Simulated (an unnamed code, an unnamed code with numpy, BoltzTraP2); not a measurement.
## NaCoO2: Seebeck coefficient, 300 K against p-type doping, fitted and tested on a withheld row

System: NaCoO2, 1 Na, 1 Co and 2 O in the cell, space group P-3m1. Cell as run: a = 2.860, b = 2.860, c = 5.327 Å, angles 90.0, 90.0, 120.0°, 4 atoms. From the study “NaCoO2: band edges, effective masses and transport”.

Method: DFT PBEsol, scalar-relativistic, plane waves, PAW (unnamed code). Settings shared by all rows: cutoff 420 eV. This run has no spin polarisation, although Co can carry a moment. Semilocal functionals usually give gaps that are too small, and light masses that are too light along with them. The run has no spin, although the cell holds d or f elements that can carry moments.

Boltzmann transport in rigid bands with a constant relaxation time, without phonon drag. Mean of the diagonal.

The table, with one value held back:

```csv
p-type doping (cm⁻³),"Seebeck coefficient, 300 K (μV/K)"
1.000e17,990.1
1.000e18,?
3.000e18,697.1
1.000e19,593.3
3.000e19,498.7
1.000e20,395.1
3.000e20,300.9
1.000e21,199.3
```

**Question.** Fit the rows given and predict the Seebeck coefficient, 300 K at p-type doping = 1.000e18 cm⁻³.

**Law.** For a non-degenerate semiconductor the Seebeck coefficient moves by (k/e) ln 10 = 198 μV/K for each decade of carriers, a straight line in log10 n. Only rows with |S| over 200 μV/K (a picked bound, near the onset of degeneracy) and past any maximum of |S| are used. In symbols, S = c0 + c1 log10 n, with Seebeck coefficient, 300 K in μV/K.

**Fit.** Least squares on 6 rows: the means are 19.0718 for log10 n and 579.2 for the value; the sums about the means are Sxx = 7.65163 and Sxy = -1517.01. So c1 = Sxy/Sxx = -198.26 and c0 = 579.2 − c1 × 19.0718 = 4360.38.

| p-type doping (cm⁻³) | log10 n | computed | fit | computed − fit |
| --- | --- | --- | --- | --- |
| 1.000e17 | 17 | 990.1 | 989.96 | 0.14 |
| 3.000e18 | 18.477 | 697.1 | 697.13 | -0.03 |
| 1.000e19 | 19 | 593.3 | 593.44 | -0.14 |
| 3.000e19 | 19.477 | 498.7 | 498.87 | -0.17 |
| 1.000e20 | 20 | 395.1 | 395.18 | -0.08 |
| 3.000e20 | 20.477 | 300.9 | 300.61 | 0.29 |

The slope is -198 μV/K a decade, 100 % of the non-degenerate 198.

**Prediction.** At p-type doping = 1.000e18 cm⁻³, log10 n = 18, so the law predicts 791.70 μV/K. The computed value is 791.7 μV/K, within one unit of its last digit of the prediction. The row lies between fitted rows, so this is an interpolation. The miss is of the size of the rounding of the printed values.

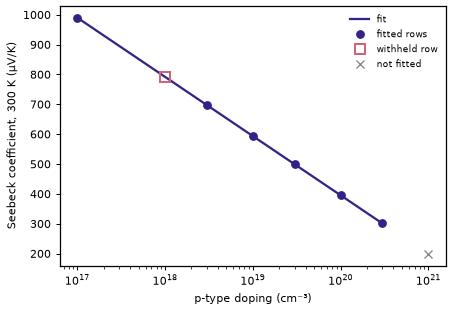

The rows, the fitted law and the withheld row.

Measured cost of this study's runs, whether or not they are used above (unnamed code, PBEsol, NaCoO2, 4 atoms, cutoff 420 eV), all on 2 threads of Intel Xeon Platinum 8488C (Sapphire Rapids), shared host:

| run | k-mesh | dense mesh | runs | wall time |
| --- | --- | --- | --- | --- |
| SCF | 9×9×4 | – | 1 | 2.1 s |
| cell relaxation | 9×9×4 | – | 1 | 8.8 s |
| cell relaxation | 12×12×6 | – | 2 | 7 to 11 s each |
| SCF, dense-mesh levels and bands, from a saved state | 12×12×6 | 18×18×10 | 1 | 5.7 s |
| SCF and states at listed k-points, from a saved state | 12×12×6 | – | 3 | 2.2 to 3.5 s each |

[Launcher and loader lines and one remark on files are left out of these logs.]

[Logs are printed without paths, hosts, clocks, repeated set-up lines and the standing remarks that a program may print on its own settings, such as how far it seeks lower states.]

[Hosts, paths, dates, database ids (printed as entryN), source tags and the programs' standing remarks are cut or masked in the printed files.]
